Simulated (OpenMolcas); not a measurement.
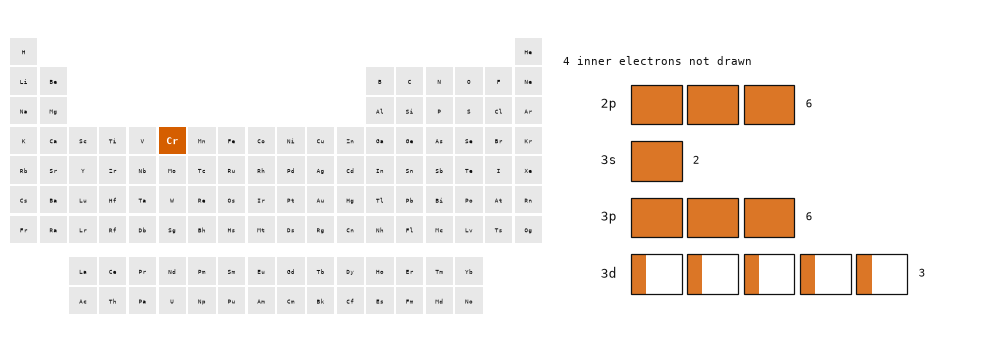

**Figure 1.** Left, the place of chromium in the periodic table; right, the outer shells of the leading configuration of the lowest level: a box for each of the 2l + 1 orbitals, shaded by the share of the shell that is filled, with the electron count at the right.

## Multiconfigurational calculation for Cr³⁺

Cr³⁺, among 4 point charges of −2 e at 1.85 Å, tetrahedron (Td), whose field is part of the energies. Computed at this level: state-averaged SS-CASPT2, IPEA shift 0.25, imaginary shift 0.1 hartree, closed shells 3s 3p correlated, active space 3 electrons in the shell 3d, basis ANO-RCC-VDZP, DKH2 scalar Hamiltonian, spin-orbit coupling by RASSI with atomic mean-field integrals (OpenMolcas).

### Input
```
&GATEWAY
Coord
1

Cr 0.0 0.0 0.0
Basis=ANO-RCC-VDZP
Group=NoSym
NoMove
AngMom=0.0 0.0 0.0
AMFI
XField
4 Angstrom 0
1.068098 1.068098 1.068098 -2.000000
1.068098 -1.068098 -1.068098 -2.000000
-1.068098 1.068098 -1.068098 -2.000000
-1.068098 -1.068098 1.068098 -2.000000
&SEWARD
&RASSCF
FileOrb=start.orb
Symmetry=1
Spin=4
nActEl=3 0 0
Inactive=9
Ras2=5
CIRoot=10 10 1
SDav=10
CIMx=300
Iter=120 100
PrWF=0.3
OrbListing=Nothing
MaxOrb=0
>>> COPY $Project.JobIph JOB001
&RASSCF
FileOrb=start.orb
Symmetry=1
Spin=2
nActEl=3 0 0
Inactive=9
Ras2=5
CIRoot=40 40 1
SDav=40
CIMx=300
Iter=120 100
PrWF=0.3
OrbListing=Nothing
MaxOrb=0
>>> COPY $Project.JobIph JOB002
&RASSI
NrOfJobIphs=2 10 40
1 2 3 4 5 6 7 8 9 10
1 2 3 4 5 6 7 8 9 10 11 12 13 14 15 16 17 18 19 20 21 22 23 24 25 26 27
28 29 30 31 32 33 34 35 36 37 38 39 40
IphNames
JOB001
JOB002
EJob
SpinOrbit
DIPRint=1.0
SOCoupling=1000.0
Subsets=2
Property=9
'ANGMOM' 1 'ANGMOM' 2 'ANGMOM' 3 'MLTPL  1' 1 'MLTPL  1' 2 'MLTPL  1' 3
'AMFI' 1 'AMFI' 2 'AMFI' 3
SOProperty=3
'ANGMOM' 1 'ANGMOM' 2 'ANGMOM' 3
>>> COPY JOB001 $Project.JobIph
&CASPT2
Multistate=10 1 2 3 4 5 6 7 8 9 10
NoMult
Frozen=5
IPEA=0.25
Imaginary=0.1
MaxIter=60
WThr=0.0 0.3 0.05
PrWF=0.5
NoMix
>>> COPY JOB002 $Project.JobIph
&CASPT2
Multistate=40 1 2 3 4 5 6 7 8 9 10 11 12 13 14 15 16 17 18 19 20 21 22
23 24 25 26 27 28 29 30 31 32 33 34 35 36 37 38 39 40
NoMult
Frozen=5
IPEA=0.25
Imaginary=0.1
MaxIter=60
WThr=0.0 0.3 0.05
PrWF=0.5
NoMix
```

The file start.orb holds starting orbitals from an earlier step. A driver script formed the levels outside the program, from RASSI's spin-orbit matrix and the CASPT2 energies (for multi-state variants, the effective Hamiltonian), averaged over the components of each term or state. The log and the time are those of the CASPT2 step.

Hardware: 1 CPU thread, shared host.

Launched with:
```bash
OMP_NUM_THREADS=1 MOLCAS_MEM=1689 MOLCAS_PROJECT=a pymolcas a.inp > a.log  # once for each step of the input, in one work folder
```

### Output (extracts)
```
--- CASPT2 ---
Orbital specifications:
      -----------------------

      Symmetry species                           1
                                                 a
      Frozen orbitals                            5
      Inactive orbitals                          4
      Active orbitals                            5
      Secondary orbitals                        20
      Deleted orbitals                           0
      Number of basis functions                 34
Type of calculation                        SS-CASPT2
      Fock operator                              state-specific
      IPEA shift                                 0.25
      Real shift                                 0.00
      Imaginary shift                            0.10
      The input orbitals will be transformed to quasi-canonical
Reference energy:       -1054.6429319941
      E2 (Non-variational):      -0.2570583861
      Shift correction:          -0.0000869054
      E2 (Variational):          -0.2571452914
      Total energy:           -1054.9000772855
      Residual norm:              0.0000003959
      Reference weight:           0.95856
      Contributions to the CASPT2 correlation energy
      Active & Virtual Only:         -0.0166187216
      One Inactive Excited:          -0.1117451029
      Two Inactive Excited:          -0.1286945616
Reference energy:       -1054.6429319941
      E2 (Non-variational):      -0.2568277882
      Shift correction:          -0.0000859745
      E2 (Variational):          -0.2569137627
      Total energy:           -1054.8998457568
      Residual norm:              0.0000003413
      Reference weight:           0.95867
      Contributions to the CASPT2 correlation energy
      Active & Virtual Only:         -0.0165492630
      One Inactive Excited:          -0.1116507947
      Two Inactive Excited:          -0.1286277305
::    CASPT2 Root  1     Total energy:  -1054.90007729
::    CASPT2 Root  2     Total energy:  -1054.89984576
::    CASPT2 Root  3     Total energy:  -1054.90059875
::    CASPT2 Root  4     Total energy:  -1054.89371697
::    CASPT2 Root  5     Total energy:  -1054.89249963
::    CASPT2 Root  6     Total energy:  -1054.89438825
::    CASPT2 Root  7     Total energy:  -1054.87755780
::    CASPT2 Root  8     Total energy:  -1054.82892399
::    CASPT2 Root  9     Total energy:  -1054.82891558
::    CASPT2 Root 10     Total energy:  -1054.82880872
--- CASPT2 ---
Orbital specifications:
      -----------------------

      Symmetry species                           1
                                                 a
      Frozen orbitals                            5
      Inactive orbitals                          4
      Active orbitals                            5
      Secondary orbitals                        20
      Deleted orbitals                           0
      Number of basis functions                 34
Type of calculation                        SS-CASPT2
      Fock operator                              state-specific
      IPEA shift                                 0.25
      Real shift                                 0.00
      Imaginary shift                            0.10
      The input orbitals will be transformed to quasi-canonical
Reference energy:       -1054.5645048072
      E2 (Non-variational):      -0.2655552572
      Shift correction:          -0.0000952916
      E2 (Variational):          -0.2656505487
      Total energy:           -1054.8301553559
      Residual norm:              0.0000001030
      Reference weight:           0.95635
      Contributions to the CASPT2 correlation energy
      Active & Virtual Only:         -0.0200295102
      One Inactive Excited:          -0.1149345194
      Two Inactive Excited:          -0.1305912276
Reference energy:       -1054.5645048072
      E2 (Non-variational):      -0.2655553005
      Shift correction:          -0.0000953417
      E2 (Variational):          -0.2656506422
      Total energy:           -1054.8301554493
      Residual norm:              0.0000001029
      Reference weight:           0.95635
      Contributions to the CASPT2 correlation energy
      Active & Virtual Only:         -0.0200298048
      One Inactive Excited:          -0.1149340786
      Two Inactive Excited:          -0.1305914170
::    CASPT2 Root  1     Total energy:  -1054.83015536
::    CASPT2 Root  2     Total energy:  -1054.83015545
::    CASPT2 Root  3     Total energy:  -1054.83142841
::    CASPT2 Root  4     Total energy:  -1054.83137197
::    CASPT2 Root  5     Total energy:  -1054.83134090
::    CASPT2 Root  6     Total energy:  -1054.82783630
::    CASPT2 Root  7     Total energy:  -1054.82782156
::    CASPT2 Root  8     Total energy:  -1054.82800634
::    CASPT2 Root  9     Total energy:  -1054.82520521
::    CASPT2 Root 10     Total energy:  -1054.80940597
::    CASPT2 Root 11     Total energy:  -1054.80949931
::    CASPT2 Root 12     Total energy:  -1054.80914500
::    CASPT2 Root 13     Total energy:  -1054.79986082
::    CASPT2 Root 14     Total energy:  -1054.79988645
::    CASPT2 Root 15     Total energy:  -1054.79951232
::    CASPT2 Root 16     Total energy:  -1054.80214594
::    CASPT2 Root 17     Total energy:  -1054.80190313
::    CASPT2 Root 18     Total energy:  -1054.80179326
::    CASPT2 Root 19     Total energy:  -1054.79575020
::    CASPT2 Root 20     Total energy:  -1054.79597984
::    CASPT2 Root 21     Total energy:  -1054.79012019
::    CASPT2 Root 22     Total energy:  -1054.79019706
::    CASPT2 Root 23     Total energy:  -1054.79019385
::    CASPT2 Root 24     Total energy:  -1054.79926768
::    CASPT2 Root 25     Total energy:  -1054.79934126
::    CASPT2 Root 26     Total energy:  -1054.79578781
::    CASPT2 Root 27     Total energy:  -1054.79574575
::    CASPT2 Root 28     Total energy:  -1054.79572641
::    CASPT2 Root 29     Total energy:  -1054.73666444
::    CASPT2 Root 30     Total energy:  -1054.73681851
```

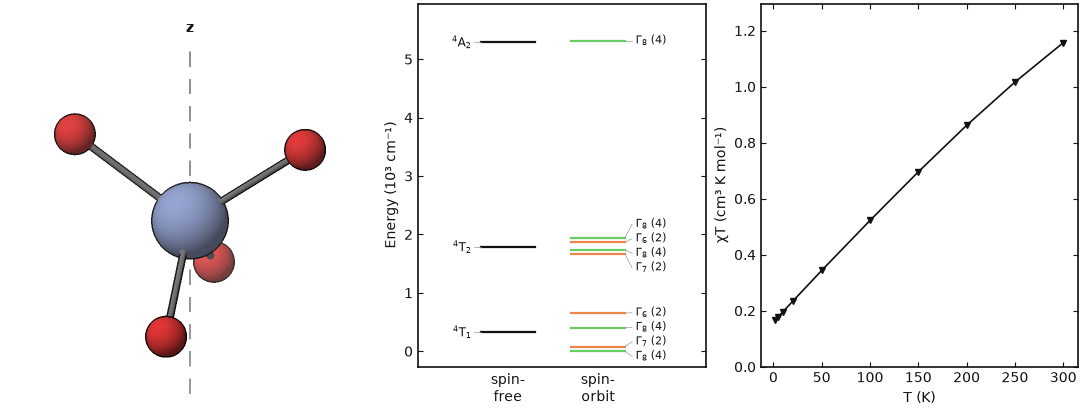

**Figure 2.** Cr³⁺ (3d³) among 4 point charges of −2 e at 1.85 Å, arranged as: tetrahedron (Td), with its levels and susceptibility. Labels give the representation in O, Td, D4 or D3 as the site allows (double group for half-integer spin) where it could be assigned and, in brackets, the degeneracy; spin-free states, where drawn, share the zero of the spin-orbit levels. Powder susceptibility by Van Vleck's formula. The ground level is Γ₈, 4-fold degenerate, 100 % from states of spin multiplicity 4. The next level lies at 81 cm⁻¹ (Γ₇). The lowest spin-free state is ⁴T₁, from the free-ion F term; of the same spin there follow at 1,460 cm⁻¹ (⁴T₂) and 4,960 cm⁻¹ (⁴A₂) above it. χT is 0.167 cm³ K mol⁻¹ at 2 K and 1.16 at 300 K, an effective moment of 3.04 μB.

### Summary

```
                                 quantity                                                     value
                                  outcome  converged; degenerate states are split by up to 415 cm⁻¹
      energy of the lowest spin-free term                                       −1054.90017 hartree
    energy of the lowest spin-orbit level                                       −1054.90165 hartree
                CASPT2 correlation energy                                           −0.2572 hartree
largest spread among components of a term                                                414.5 cm⁻¹
                  lowest reference weight                                                     0.946
                                wall time                                                     8.1 s
```

### Remarks

The components of ⁴T2, which symmetry makes degenerate, are split by 415 cm⁻¹ in CASPT2, and those of 5 more by over 50 cm⁻¹. This is an artefact; the levels of such states rest on averages and are uncertain by about as much. Limits: point charges lack covalency, field too small at true ligand charges.

Time and hardware: the OpenMolcas run behind this took 8.1 s (wall time) on one thread (processor not recorded).
